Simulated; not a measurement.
# LiPH2 (triplet): correlated methods under varied settings at distance P1–H4 = 2.235 Å

What do other methods and options give for LiPH2 (triplet) at this geometry, and how long do they take?

Method: the settings change from run to run; program: unnamed code, Gaussian basis.

44 further runs of the same task are left out: 23 for a known fault of the program, 18 that didn't finish, 3 set aside as unsound or not needed.

### Step 1. The system

The geometry derives from a PBE0/def2-TZVP stationary point (not a proven minimum). One bond is set to the value named and the two fragments are kept rigid.

4 atoms, charge 0, spin multiplicity 3.

Atoms are counted from 1 here; the program's logs count them from 0.

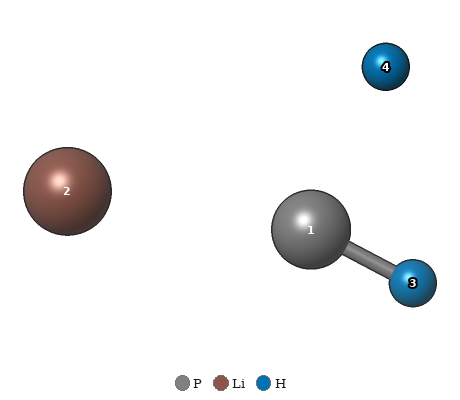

The geometry (phosphorus grey, lithium brown, hydrogen blue); atoms are numbered from 1 in the order of the file.

### Step 2. CASCI(4,3)/6-31G

in.yaml

```yaml
crystal:
  periodic: [false, false, false]
  atoms:
    - {symbol: P, position_ang: [0.000000, 0.047060, 0.483195]}
    - {symbol: Li, position_ang: [0.000000, 0.018631, -2.583209]}
    - {symbol: H, position_ang: [0.000000, 0.524041, 1.831121]}
    - {symbol: H, position_ang: [0.000000, -2.098478, 1.109208]}
basis:
  gaussian: {orbitals: 6-31G, point_charges: [{charge: -0.50, position_ang: [2.690, 0.218, 0.759]}]}
magnetization: {spin_polarized: false, initial_magnetization: 2}
hamiltonian: {pseudopotentials: {relativity: scalar}}
correlation: {active_space: {window: {electrons: 4, orbitals: 3}, fixed_orbitals: true}}
scf: {lower_state_search: off}
```

Started as:

```bash
$ dft run in.yaml --threads 1 --pin off --events-out ev --progress --plain --max-ram 2393MiB
```

The program printed:

```text
Functional definition: HF
  name "HF"
  cite "Fock, Z. Phys. 61, 126 (1930) doi:10.1007/BF01340294"
  parent pbe
  exchange = exact_x
  correlation = 0
these checks for a lower state are left out or cut short: stability, starts, cluster_reference, orbital_swaps, neighbouring_geometries, increment
333 factors; integrals over basis functions are off by at most 2.5e-4 eV
mean field evaluation 1: about -9520.5997 eV, gradient 6.2e0 eV
mean field evaluation 2: about -9520.6376 eV, gradient 6.3e0 eV
mean field evaluation 4: about -9521.1823 eV, gradient 1.1e0 eV
mean field evaluation 8: about -9521.2071 eV, gradient 3.5e-1 eV
mean field evaluation 16: about -9521.2099 eV, gradient 5.0e-6 eV
mean field -9521.20990874 eV, -349.8980104385 hartree, gradient 5.0e-6 eV, S^2 2.000000; 0 other end points of the search recorded, 0 dependent functions left out
reference -9521.20990874 eV, -349.8980104385 hartree; 11, 9 occupied and 15, 17 virtual orbitals, 333 factors
state -9521.20990874 eV, -349.8980104385 hartree
Total energy: -9521.20990874 eV, -349.8980104385 hartree
Relativity: scalar
Checks for a lower state left out: stability, starts, cluster_reference, orbital_swaps, neighbouring_geometries, increment
```

It took 0.18 s on 1 thread of Intel Xeon at 2.60GHz, shared host.

From the report: 9 determinants; active occupations 2.00, 1.00, 1.00. With so small a space the active step adds no correlation: the energy is the mean field's.

### Step 3. MRCISD+Q(10,7)/6-31G

in.yaml

```yaml
crystal:
  periodic: [false, false, false]
  atoms:
    - {symbol: P, position_ang: [0.000000, 0.047060, 0.483195]}
    - {symbol: Li, position_ang: [0.000000, 0.018631, -2.583209]}
    - {symbol: H, position_ang: [0.000000, 0.524041, 1.831121]}
    - {symbol: H, position_ang: [0.000000, -2.098478, 1.109208]}
basis:
  gaussian: {orbitals: 6-31G}
magnetization: {spin_polarized: false, initial_magnetization: 2}
correlation: {method: fic_mrcisd_q, electrons: valence, active_space: {window: {electrons: 10, orbitals: 7}}}
```

The command is unchanged.

The program printed, cut to the lines that bear on the results:

```text
Functional definition: HF
  name "HF"
  cite "Fock, Z. Phys. 61, 126 (1930) doi:10.1007/BF01340294"
  parent pbe
[...]
330 factors; integrals over basis functions are off by at most 2.5e-4 eV
[...]
mean field -9500.90137453 eV, -349.1516855718 hartree, gradient 2.4e-6 eV, S^2 2.000000; 12 other end points of the search recorded, 0 dependent functions left out
reference -9500.90137453 eV, -349.1516855718 hartree; 11, 9 occupied and 15, 17 virtual orbitals, 330 factors
state -9502.28566766 eV, -349.2025574058 hartree
contracted CI cycle   1: correlation 0.00000000 eV, 0.0000000000 hartree, residual 7.27e0 eV
contracted CI cycle   2: correlation -1.21620445 eV, -0.0446946891 hartree, residual 1.54e0 eV
contracted CI cycle   3: correlation -1.27990529 eV, -0.0470356518 hartree, residual 4.99e-1 eV
contracted CI cycle   4: correlation -1.28632762 eV, -0.0472716681 hartree, residual 1.38e-1 eV
contracted CI cycle   5: correlation -1.28677415 eV, -0.0472880777 hartree, residual 3.88e-2 eV
contracted CI cycle   6: correlation -1.28681034 eV, -0.0472894079 hartree, residual 1.27e-2 eV
contracted CI cycle   7: correlation -1.28681518 eV, -0.0472895857 hartree, residual 4.77e-3 eV
contracted CI cycle   8: correlation -1.28681584 eV, -0.0472896099 hartree, residual 1.86e-3 eV
contracted CI cycle   9: correlation -1.28681593 eV, -0.0472896131 hartree, residual 6.76e-4 eV
state -9502.28566766 eV, -349.2025574058 hartree; corrected -9503.62310139 eV, -349.2517071888 hartree
Total energy: -9503.62310139 eV, -349.2517071888 hartree
```

Wall time 1.4 s (1 thread of Intel Xeon at 2.60GHz, shared host).

From the report: 180 determinants; active occupations 2.00, 2.00, 2.00, 1.78, 1.00, 1.00, 0.22.

### Step 4. CCSD(T) on UHF/6-31G

in.yaml, as its differences from that of step 3:

```diff
@@ -9,3 +9,4 @@
   gaussian: {orbitals: 6-31G}
-magnetization: {spin_polarized: false, initial_magnetization: 2}
-correlation: {method: fic_mrcisd_q, electrons: valence, active_space: {window: {electrons: 10, orbitals: 7}}}
+magnetization: {spin_polarized: true, initial_magnetization: 2}
+hamiltonian: {pseudopotentials: {relativity: none}}
+correlation: {method: ccsd_t, electrons: outside_noble_gas}
```

The command is unchanged.

The program printed, cut to the lines that bear on the results:

```text
Functional definition: HF
  name "HF"
  cite "Fock, Z. Phys. 61, 126 (1930) doi:10.1007/BF01340294"
  parent pbe
[...]
330 factors; integrals over basis functions are off by at most 2.5e-4 eV
[...]
mean field -9501.70093374 eV, -349.1810688307 hartree, gradient 2.8e-6 eV, S^2 2.670917; 18 other end points of the search recorded, 0 dependent functions left out
determinant -9501.70093374 eV, -349.1810688307 hartree, with singles and doubles -9503.49143236 eV, -349.2468684412 hartree
determinant -9501.18950038 eV, -349.1622740014 hartree, with singles and doubles -9503.42289487 eV, -349.2443497350 hartree
determinant -9500.00238804 eV, -349.1186484276 hartree, with singles and doubles -9501.64788330 eV, -349.1791192630 hartree
determinant -9499.98272363 eV, -349.1179257738 hartree, with singles and doubles -9501.63858915 eV, -349.1787777092 hartree
[...]
determinant -9498.95640439 eV, -349.0802092375 hartree, with singles and doubles -9500.61718897 eV, -349.1412419450 hartree
determinant -9501.70093374 eV, -349.1810688307 hartree, with singles and doubles -9503.54330673 eV, -349.2487747892 hartree
determinant -9501.18950038 eV, -349.1622740014 hartree, with singles and doubles -9503.53728370 eV, -349.2485534471 hartree
determinant -9500.91625266 eV, -349.1522323331 hartree, with singles and doubles -9503.54650573 eV, -349.2488923502 hartree
6 core orbitals not correlated: weight in the atoms' cores, before any rotation towards them, 1.000 or more for the frozen orbitals, at most 0.000 for the correlated occupied ones
reference -9501.70093374 eV, -349.1810688307 hartree; 5, 3 occupied and 15, 17 virtual orbitals, 330 factors
second order -0.99721479 eV of doubles, -0.00000000 eV of singles
cycle   1  -1.84237263 eV  change    3.6e-7 eV  update   4.5e-6
perturbative correction -0.04300230 eV, -0.0015803052 hartree
Total energy: -9503.58630866 eV, -349.2503550811 hartree
```

Wall time 3.8 s (1 thread of Intel Xeon at 2.60GHz, shared host).

From the report: ⟨S²⟩ of the determinant 2.671 (pure triplet: 2.00); correlation -1.8854 eV; T1 0.088; largest double amplitude 0.17. The determinant is far from a pure spin state, so its energy mixes those of several spin states (harmless only where they are near-degenerate, as at dissociation).

### Step 5. CCSD(T) on ROHF/6-31G

in.yaml, as its differences from that of step 4:

```diff
@@ -9,4 +9,5 @@
   gaussian: {orbitals: 6-31G}
-magnetization: {spin_polarized: true, initial_magnetization: 2}
-hamiltonian: {pseudopotentials: {relativity: none}}
+magnetization: {spin_polarized: false, initial_magnetization: 2}
 correlation: {method: ccsd_t, electrons: outside_noble_gas}
+scf: {lower_state_search: off}
+output: {forces: true}
```

Same command.

The program printed, cut to the lines that bear on the results:

```text
Functional definition: HF
  name "HF"
  cite "Fock, Z. Phys. 61, 126 (1930) doi:10.1007/BF01340294"
  parent pbe
[...]
330 factors; integrals over basis functions are off by at most 2.5e-4 eV
[...]
mean field -9500.90137453 eV, -349.1516855718 hartree, gradient 2.4e-6 eV, S^2 2.000000; 0 other end points of the search recorded, 0 dependent functions left out
6 core orbitals not correlated: weight in the atoms' cores, before any rotation towards them, 1.000 or more for the frozen orbitals, at most 0.000 for the correlated occupied ones
reference -9500.90137453 eV, -349.1516855718 hartree; 5, 3 occupied and 15, 17 virtual orbitals, 330 factors
second order -1.71915673 eV of doubles, -0.02012028 eV of singles
cycle   1  -2.21607985 eV  change   -4.8e-1 eV  update   8.9e-2
[...]
cycle  20  -2.65123088 eV  change    3.9e-7 eV  update   3.7e-7
perturbative correction -0.04717241 eV, -0.0017335540 hartree
[...]
Total energy: -9503.59977782 eV, -349.2508500637 hartree
Atom 0 at     0.000000     0.047060     0.483195 Å, force    -0.000000    -2.229039    -0.206571 eV/Å
Atom 1 at     0.000000     0.018631    -2.583209 Å, force     0.000000     0.026869    -0.031724 eV/Å
Atom 2 at     0.000000     0.524041     1.831121 Å, force     0.000000     0.268749     0.762847 eV/Å
Atom 3 at     0.000000    -2.098478     1.109208 Å, force     0.000000     1.933421    -0.524552 eV/Å
Dipole moment:     0.000000     0.084775     0.625638 e Å
Checks for a lower state left out: starts, cluster_reference, orbital_swaps, neighbouring_geometries, increment
```

Wall time 0.75 s (1 thread of Intel Xeon at 2.60GHz, shared host).

From the report: correlation -2.6984 eV; T1 0.032; largest double amplitude 0.26.

### Step 6. CCSDT(Q)/B on ROHF/6-31G

in.yaml, as its differences from that of step 5:

```diff
@@ -10,4 +10,2 @@
 magnetization: {spin_polarized: false, initial_magnetization: 2}
-correlation: {method: ccsd_t, electrons: outside_noble_gas}
-scf: {lower_state_search: off}
-output: {forces: true}
+correlation: {method: ccsdt_q_b, electrons: all}
```

The command is unchanged.

The program printed, cut to the lines that bear on the results:

```text
Functional definition: HF
  name "HF"
  cite "Fock, Z. Phys. 61, 126 (1930) doi:10.1007/BF01340294"
  parent pbe
[...]
536 factors; integrals over basis functions are off by at most 2.1e-7 eV
[...]
mean field -9500.90142447 eV, -349.1516874069 hartree, gradient 2.4e-6 eV, S^2 2.000000; 17 other end points of the search recorded, 0 dependent functions left out
[...]
determinant -9500.90142447 eV, -349.1516874069 hartree, with singles and doubles -9503.64735505 eV, -349.2525984945 hartree
determinant -9500.72717596 eV, -349.1452838924 hartree, with singles and doubles -9502.69971687 eV, -349.2177734339 hartree
determinant -9500.60087512 eV, -349.1406424222 hartree, with singles and doubles -9503.20138693 eV, -349.2362094683 hartree
determinant -9500.22892821 eV, -349.1269736254 hartree, with singles and doubles -9502.73899147 eV, -349.2192167486 hartree
[...]
determinant -9500.90142447 eV, -349.1516874069 hartree, with singles and doubles -9503.65163045 eV, -349.2527556128 hartree
determinant -9500.60087512 eV, -349.1406424222 hartree, with singles and doubles -9503.64883705 eV, -349.2526529570 hartree
determinant -9500.77827022 eV, -349.1471615719 hartree, with singles and doubles -9503.64804405 eV, -349.2526238148 hartree
determinant -9500.77827022 eV, -349.1471615719 hartree, with singles and doubles -9503.65182296 eV, -349.2527626872 hartree
unrestricted determinant -9501.70098810 eV, -349.1810708285 hartree, S^2 2.6709
reference -9500.90142447 eV, -349.1516874069 hartree; 11, 9 occupied and 15, 17 virtual orbitals, 536 factors
second order -1.82878106 eV of doubles, -0.02028791 eV of singles
cycle   1  -2.31695416 eV  change   -4.7e-1 eV  update   9.1e-2
[...]
cycle  20  -2.81347849 eV  change   -3.7e-7 eV  update   1.2e-6
perturbative correction -0.00331631 eV, -0.0001218720 hartree
Total energy: -9503.71821927 eV, -349.2552027066 hartree
```

It took 26 s on 1 thread of Intel Xeon at 2.60GHz, shared host; peak memory 0.53 GiB.

From the report: correlation -2.8168 eV; T1 0.019; largest double amplitude 0.27.

### Step 7. All runs side by side

Where basis and cores are those of an earlier FCI/6-31G run (-9503.6150 eV), and the state is the same kind, the miss against it is given.

```csv
level,correlated,functions,energy (eV),from FCI (meV),time
"CASCI(4,3)/6-31G (beside a point charge, relativity set)",,26,-9521.2099,,0.18 s
"MRCISD+Q(10,7)/6-31G",valence,26,-9503.6231,,1.4 s
CCSD(T) on UHF/6-31G,outside noble gas,26,-9503.5863,,3.8 s
CCSD(T) on ROHF/6-31G,outside noble gas,26,-9503.5998,15.3,0.75 s
CCSDT(Q)/B on ROHF/6-31G,all,26,-9503.7182,,26 s
```

### Step 8. Summary of results

| quantity | value |
| --- | --- |
| runs | 5 |
| quickest | CASCI(4,3)/6-31G (beside a point charge, relativity set), 0.18 s |
| slowest | CCSDT(Q)/B on ROHF/6-31G, 26 s |

**Reading.** Total energies in different bases, with other cores or another treatment of relativity can't be set against each other. CCSDT(Q)/B on ROHF/6-31G took 145 times as long as CASCI(4,3)/6-31G (beside a point charge, relativity set); the jobs differ in more than the method.
